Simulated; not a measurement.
# Run report: TiAl, single-point calculation (part 1 of 3)

System: TiAl (slab, 12 atoms in the cell).
Method: DFT, r2SCAN, plane waves, PAW, no spin polarisation.

The structure derives from an entry of the Crystallography Open Database. Figures and captions count atoms from 1; the log counts them from 0 in places.

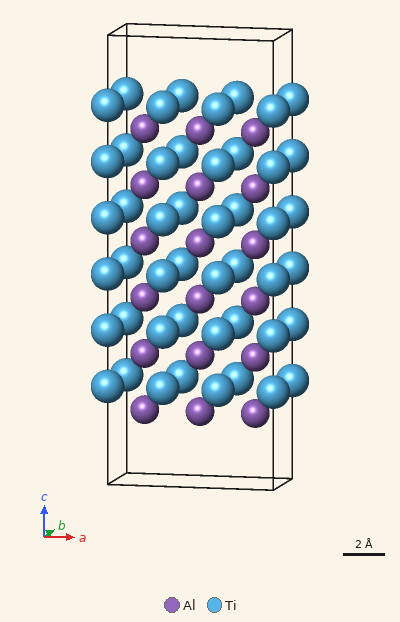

Figure 1. The input geometry (spheres-only view of the 3 × 1 repeat of the cell, with the vacuum cut short, seen slightly off an axis).

## The input
```yaml
crystal:
  lattice:
    - [2.8105621013, 0.0, 0.0]
    - [0.0, 4.0650007527, 0.0]
    - [0.0, 0.0, 30.4580915574]
  atoms:
    - { symbol: Al, position: [0.5, 0.5, 0.2462399847] }
    - { symbol: Ti, position: [0.0, 0.0, 0.2923781693] }
    - { symbol: Al, position: [0.5, 0.5, 0.3385163539] }
    - { symbol: Ti, position: [0.0, 0.0, 0.3846545385] }
    - { symbol: Al, position: [0.5, 0.5, 0.4307927231] }
    - { symbol: Ti, position: [0.0, 0.0, 0.4769309077] }
    - { symbol: Al, position: [0.5, 0.5, 0.5230690923] }
    - { symbol: Ti, position: [0.0, 0.0, 0.5692072769] }
    - { symbol: Al, position: [0.5, 0.5, 0.6153454615] }
    - { symbol: Ti, position: [0.0, 0.0, 0.6614836461] }
    - { symbol: Al, position: [0.5, 0.5, 0.7076218307] }
    - { symbol: Ti, position: [0.0, 0.0, 0.7537600153] }
basis:
  ecutwfc: 500
kpoints:
  mp_grid: { grid: [12, 9, 1] }
hamiltonian:
  xc: r2scan
scf:
  occupations: { method: tetrahedron }
output:
  forces: true
  eigenvalues: true
  stress: true
efield:
  axis: 3
  dipole_correction: true
  ramp_width: 0.04
```

Launched with:
```bash
dft run input.yaml --threads 1 --pin off --max-ram 2560MiB --backend cpu --events-out ev --progress --plain --runs-dir out
```

## The program's output
```
Warning: output.forces, output.stress, relax.cell or npt_langevin: where a Kohn–Sham band that disperses or a degenerate level is filled in part under the method tetrahedron, the forces or the stress that this run publishes need not agree with its energy (scf.occupations.method in the input reference, under Limitations); prefer a smearing scheme for the forces or the stress
Engine: dft, x86_64-unknown-linux-gnu
Pseudopotentials: kind: paw
Pseudopotential: Al, paw, valence charge 3, recommended cutoff 500 eV (meta_gga), Al.paw
Pseudopotential: Ti, paw, valence charge 12, recommended cutoff 500 eV (meta_gga), Ti.paw
Functional definition: r2SCAN
  parameter k0 = 0.174
  parameter k1 = 0.065
  parameter a1 = 4.9479
  exchange = r2scan_x(k0 = k0, k1 = k1, a1 = a1)
  correlation = r2scan_c
Crystal: 12 atoms, lattice volume = 347.982 Å³
Basis set: ecut = 500 eV, 8783 PW (Γ), exchange–correlation on 96×120×900 points (64 copies of the dense FFT grid, shifted against one another)
Bands: 57, of which v1, the nominal top of the filled ones, is band 45 counted from 1 (44 counted from 0)
Symmetry: 4 space group operations
Space group: Pmm2 (ITA 25), of the structure as read, at distance tolerance 7.0e-5 Å
k-points: 35 of 108
Non-local potential: Al, projectors of the file, l = 0: 2, l = 1: 2, l = 2: 1
Non-local potential: Ti, projectors of the file, l = 0: 3, l = 1: 2, l = 2: 3, l = 3: 1
PAW form: soft (Blöchl's): semilocal exchange-correlation on the pseudo side does not see the compensation charge
PAW frozen core: Al, regenerated for the run's functional (the file was generated under x = pbe(κ = 0.804, μ = 0.2195149727645171), c = pbe(β = 0.06672455060314922))
PAW frozen core: Ti, regenerated for the run's functional (the file was generated under x = pbe(κ = 0.804, μ = 0.2195149727645171), c = pbe(β = 0.06672455060314922))
PAW one-centre angular grid: Al, 302 points (default); XC on 160 Gauss nodes
PAW one-centre angular grid: Ti, 590 points (default); XC on 160 Gauss nodes
Initial density: superposition of atomic densities (neutral atoms: chi_scale 0, normalization atom), corrected by the library's trained network
Initial wavefunctions: pseudopotential atomic-orbital guess
Functional: x = r2scan, c = r2scan; τ floored in thin density (d = 2e-4 eV/Å³)
```

Timing: the run behind this (12 atoms in its input) took 5.3 min on one thread of Intel Xeon at 2.7 GHz, with a peak memory of 1.4 GiB. The host was shared with other jobs. The program was a development build.
